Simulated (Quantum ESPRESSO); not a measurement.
# Zone-centre vibrations of Se

Selenium (Se) in the trigonal space group P3₂21, a = 3.940 Å and c = 5.120 Å. The modes were computed with LDA in Quantum ESPRESSO (a plane-wave cutoff of 544 eV and 6 × 6 × 6 k-points), at the computed lattice constants. Each line is drawn with a width of 4 cm⁻¹, chosen for the plot; the lines are those of transverse modes, and the longitudinal ones of polar modes lie higher.

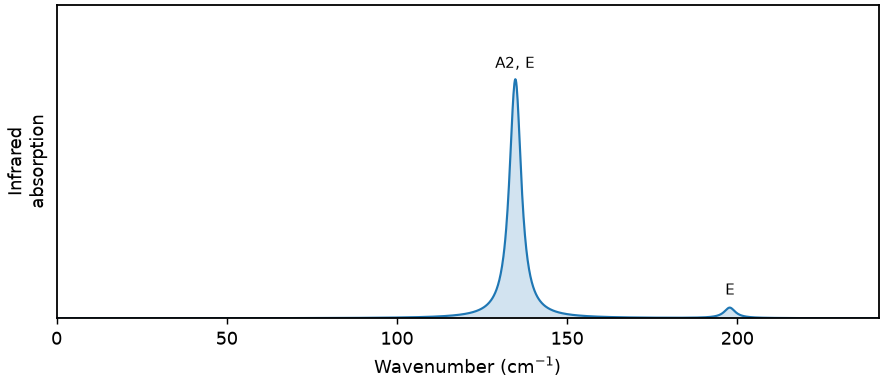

Of the 9 modes at the zone centre three are acoustic. The other 6 lie at four frequencies. The strongest infrared line is the E one at 135.0 cm⁻¹.

Measured cost of this study's runs, whether or not they are used above (LDA, Se, 3 atoms, k-mesh 6×6×6, cutoff 40 Ry), on shared hosts:

| program | run | hardware | wall time |
| --- | --- | --- | --- |
| Quantum ESPRESSO's pw.x | SCF | 8 MPI ranks of Arm Neoverse V1 | 4.2 s |
| Quantum ESPRESSO's ph.x | phonons by linear response | 8 MPI ranks of Arm Neoverse V1 | 2.3 min |
| Quantum ESPRESSO's dynmat.x | zone-centre modes, IR and Raman | 1 thread of Arm Neoverse V1 | 0.45 s |

Each time is that of one step. Some steps read the files of earlier runs, which need not all be listed here.

[This study's Quantum ESPRESSO runs used version 7.5.]
